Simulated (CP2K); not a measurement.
# HNCO (SMILES N=C=O) at AM1

What is the energy change on altering one bond length of HNCO at AM1? 

The calculation is run with CP2K 2026.2.

6 further runs of the same task are left out: 5 that didn't finish, 1 set aside as unsound or not needed.

**What is known from experiment.**

Double ionization of gaseous HNCO, studied in an effusive jet by photoelectron–photoelectron coincidence at a photon energy of 40.8 eV, sets in at 32.2 ± 0.2 eV and peaks at 32.8 ± 0.3 eV [1]. The peak is reported as the vertical energy, and is therefore the figure to set beside a calculation at the neutral geometry. With the help of a calculation, the band is assigned to the ³A″ ground state of HNCO²⁺, formed by removing one electron each from the 2a″ and 9a′ orbitals [1]. The vertical triple ionization energy is 65 ± 1 eV, derived from spectral onsets in multi-electron coincidence measurements involving C 1s hole and core–valence states [1].

Infrared bands of the monomer isolated in solid argon at 10 K lie at 3511.5 cm⁻¹ (N–H stretch, in a region containing a Fermi resonance doublet), 770.0 cm⁻¹ (HNC bend) and 573.5 cm⁻¹ (NCO bend) [4]. The antisymmetric NCO stretch is at 2259.0 cm⁻¹ [3][4]. For the N–H stretch, anharmonicity places the observed fundamental well below the harmonic frequency, and the argon matrix lowers it by roughly a further 30 cm⁻¹ from the gas-phase position.

A pure HNCO multilayer on gold at 17 K, examined by reflection–absorption infrared spectroscopy, absorbs at 2240 cm⁻¹ (N=C=O asymmetric stretch) and at 3231, 3362 and 3554 cm⁻¹, all three assigned to N–H stretching [2]. These bands belong to the molecular solid and not to the free molecule; hydrogen bonding probably accounts for the two lower N–H positions. The 3554 cm⁻¹ band lies above that of the argon-isolated monomer, which is unusual for a hydrogen-bonded N–H stretch and makes its assignment doubtful.

Sources

[1] "Double and triple ionization of isocyanic acid" (2019, arXiv:1908.11441)
[2] "Hydrogenation at low temperatures does not always lead to saturation: the case of HNCO" (2015, arXiv:1502.03282)
[3] "Structure and IR Spectroscopic Properties of HNCO Complexes with SO2 Isolated in Solid Argon" (2021, doi:10.3390/molecules26216441)
[4] "Experimental FTIR-MI and Theoretical Studies of Isocyanic Acid Aggregates" (2023, doi:10.3390/molecules28031430)

The runs below aren't set against these values.

## 1. The molecule

The species is HNCO (4 atoms), meant as a singlet with charge 0. SMILES: `N=C=O`. The coordinates come from a PBE0-D4/def2-TZVP relaxation.

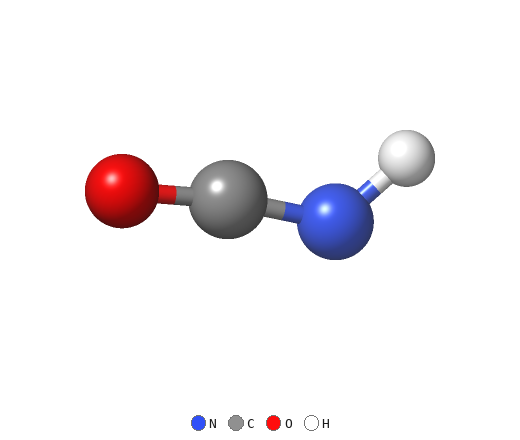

The structure, seen from a chosen angle (nitrogen blue, carbon grey, oxygen red, hydrogen white).

## 2. The energy at AM1

The input, molecule.xyz:

```xyz
4

N      0.505000    -0.390800    -0.422600
C     -0.462300     0.160800     0.046400
O     -1.461800     0.645200     0.383400
H      1.419000    -0.415200    -0.007200
```

The input, calc.inp:

```
&GLOBAL
  PROJECT_NAME calc
  RUN_TYPE ENERGY
  PRINT_LEVEL MEDIUM
&END GLOBAL
&FORCE_EVAL
  METHOD Quickstep
  &DFT
    &QS
      METHOD AM1
      EPS_DEFAULT 1.0E-10
      &SE
        &COULOMB
          CUTOFF [angstrom] 50
          RC_RANGE [angstrom] 0
        &END COULOMB
        &EXCHANGE
          CUTOFF [angstrom] 50
          RC_RANGE [angstrom] 0
        &END EXCHANGE
      &END SE
    &END QS
    ! isolated system
    &POISSON
      PERIODIC NONE
      POISSON_SOLVER ANALYTIC
    &END POISSON
    ! self-consistent field
    &SCF
      SCF_GUESS ATOMIC
      EPS_SCF 1.0E-06
      MAX_SCF 150
      ADDED_MOS 2
      &DIAGONALIZATION
        ALGORITHM STANDARD
      &END DIAGONALIZATION
      &MIXING
        METHOD DIRECT_P_MIXING
        ALPHA 0.4
      &END MIXING
    &END SCF
    ! extra output
    &PRINT
      &MOMENTS
        PERIODIC F
        REFERENCE COM
        MAX_MOMENT 1
      &END MOMENTS
      &MO ON
        ENERGIES T
        OCCUPATION_NUMBERS T
        NDIGITS 6
        &EACH
          QS_SCF 0
        &END EACH
        ADD_LAST NUMERIC
      &END MO
      &HIRSHFELD OFF
      &END HIRSHFELD
    &END PRINT
  &END DFT
  ! structure
  &SUBSYS
    &CELL
      ABC 10.9 9.1 8.8
      PERIODIC NONE
    &END CELL
    &TOPOLOGY
      COORD_FILE_NAME molecule.xyz
      COORD_FILE_FORMAT XYZ
      &CENTER_COORDINATES
      &END CENTER_COORDINATES
    &END TOPOLOGY
  &END SUBSYS
&END FORCE_EVAL
```

The run is started by

```sh
OMP_NUM_THREADS=1 cp2k.psmp -i calc.inp -o calc.out
```

What it wrote:

```text
CP2K| version string:                                       CP2K version 2026.2
[...]
 GLOBAL| Method name                                                        CP2K
[...]
 GLOBAL| Run type                                                         ENERGY
[...]
                             - Atoms:                                          4
[...]
                             - Spherical basis functions:                     13
[...]
 Number of electrons:                                                         16
[...]
     1 P_Mix/Diag. 0.40E+00    0.0     0.65285978       -20.2319334176 -2.02E+01
[...]
    16 DIIS/Diag.  0.38E-06    0.0     0.00000096       -24.5615134619 -2.21E-11
  *** SCF run converged in    16 steps ***
  Core-core repulsion energy [eV]:                            698.92978288031304
  Core Hamiltonian energy [eV]:                             -1095.68083392296921
  Two-electron integral energy [eV]:                         -543.20343973284037
  Electronic energy [eV]:                                   -1367.28255378938957
  Total energy [eV]:                                         -668.35277090907641
  Atomic reference energy [eV]:                               667.87219743699029
  Heat of formation [kcal/mol]:                               -11.08228841783320
[...]
 SE_DIPOLE| Moment [Debye]         -1.89859663      -0.02980981      -1.00165016
 SE_DIPOLE| Derivative [a.u.]       0.00000000       0.00000000       0.00000000
 ENERGY| Total FORCE_EVAL ( QS ) energy [hartree]            -24.561513461875769
[...]
```

Wall time 0.28 s (1 thread of Arm Neoverse V1, shared host).

## 3. The distorted shape at the same level

The input, molecule.xyz:

```xyz
4

N     -0.591815    -0.361520    -0.921087
C     -1.559115     0.190080    -0.452087
O     -2.558615     0.674480    -0.115087
H      1.419000    -0.415200    -0.007200
```

The input, molecule.inp:

```
&GLOBAL
   PROJECT_NAME molecule
   RUN_TYPE ENERGY
   PRINT_LEVEL MEDIUM
&END GLOBAL

&FORCE_EVAL
   METHOD QUICKSTEP
   &DFT
      CHARGE 0
      MULTIPLICITY 1
      ! Quickstep
      &QS
         METHOD AM1
         EPS_DEFAULT 1.0E-10
         &SE
            &COULOMB
               CUTOFF [angstrom] 50
               RC_RANGE [angstrom] 0
            &END COULOMB
            &EXCHANGE
               CUTOFF [angstrom] 50
               RC_RANGE [angstrom] 0
            &END EXCHANGE
         &END SE
      &END QS
      &POISSON
         PERIODIC NONE
         POISSON_SOLVER ANALYTIC
      &END POISSON
      &SCF
         SCF_GUESS ATOMIC
         EPS_SCF 1.0E-06
         MAX_SCF 150
         ADDED_MOS 2
         &DIAGONALIZATION
            ALGORITHM STANDARD
         &END DIAGONALIZATION
         &MIXING
            METHOD DIRECT_P_MIXING
            ALPHA 0.4
         &END MIXING
      &END SCF
      ! extra output
      &PRINT
         &MOMENTS
            PERIODIC F
            REFERENCE COM
            MAX_MOMENT 1
         &END MOMENTS
         &MO ON
            ENERGIES T
            OCCUPATION_NUMBERS T
            NDIGITS 6
            &EACH
               QS_SCF 0
            &END EACH
            ADD_LAST NUMERIC
         &END MO
         &HIRSHFELD OFF
         &END HIRSHFELD
      &END PRINT
   &END DFT
   &SUBSYS
      ! vacuum box
      &CELL
         ABC [angstrom] 12 9.1 8.9
         PERIODIC NONE
      &END CELL
      &TOPOLOGY
         COORD_FILE_NAME molecule.xyz
         COORD_FILE_FORMAT XYZ
         &CENTER_COORDINATES
         &END CENTER_COORDINATES
      &END TOPOLOGY
   &END SUBSYS
&END FORCE_EVAL
```

The run is started by

```sh
OMP_NUM_THREADS=1 cp2k.psmp -i molecule.inp -o molecule.out
```

What it wrote:

```text
CP2K| version string:                                       CP2K version 2026.2
[...]
 GLOBAL| Method name                                                        CP2K
[...]
 GLOBAL| Run type                                                         ENERGY
[...]
                             - Atoms:                                          4
[...]
                             - Spherical basis functions:                     13
[...]
 Number of electrons:                                                         16
[...]
     1 P_Mix/Diag. 0.40E+00    0.0     0.93723335       -20.4468455458 -2.04E+01
[...]
    19 DIIS/Diag.  0.85E-07    0.0     0.00000013       -24.3449435847 -2.17E-12
  *** SCF run converged in    19 steps ***
  Core-core repulsion energy [eV]:                            659.84659659143870
  Core Hamiltonian energy [eV]:                             -1091.18511895421807
  Two-electron integral energy [eV]:                         -462.24216497161393
  Electronic energy [eV]:                                   -1322.30620144002501
  Total energy [eV]:                                         -662.45960484858631
  Atomic reference energy [eV]:                               667.87219743699029
  Heat of formation [kcal/mol]:                               124.81736016872769
[...]
 SE_DIPOLE| Moment [Debye]         -4.69968743       0.37599581      -1.70265904
 SE_DIPOLE| Derivative [a.u.]       0.00000000       0.00000000       0.00000000
 ENERGY| Total FORCE_EVAL ( QS ) energy [hartree]            -24.344943584667181
[...]
```

It took 0.28 s on 1 thread of Arm Neoverse V1, shared host.

## 4. What came out

Level: AM1.

| quantity | value |
| --- | --- |
| first shape: total energy | -24.56151 Eh |
| first shape: dipole moment | 2.15 D |
| first shape: HOMO energy | -11.25 eV |
| first shape: LUMO energy | 0.76 eV |
| first shape: HOMO–LUMO gap | 12.00 eV |
| first shape: heat of formation | -11.1 kcal/mol |
| distorted shape: total energy | -24.34494 Eh |
| distorted shape: dipole moment | 5.01 D |
| distorted shape: HOMO energy | -9.76 eV |
| distorted shape: LUMO energy | -3.30 eV |
| distorted shape: HOMO–LUMO gap | 6.46 eV |
| distorted shape: heat of formation | 124.8 kcal/mol |
| energy change with the N1–H4 bond stretched from 1.004 to 2.209 Å | 5.893 eV |

What this shows: One bond (distorted shape) is far stretched, which a spin-restricted single reference describes badly. With the N1–H4 bond stretched from 1.004 to 2.209 Å the energy rises by 5.89 eV (136 kcal/mol). The first shape isn't relaxed at this level, so the change isn't measured from a minimum. A restricted reference can't describe the breaking bond well at this length.
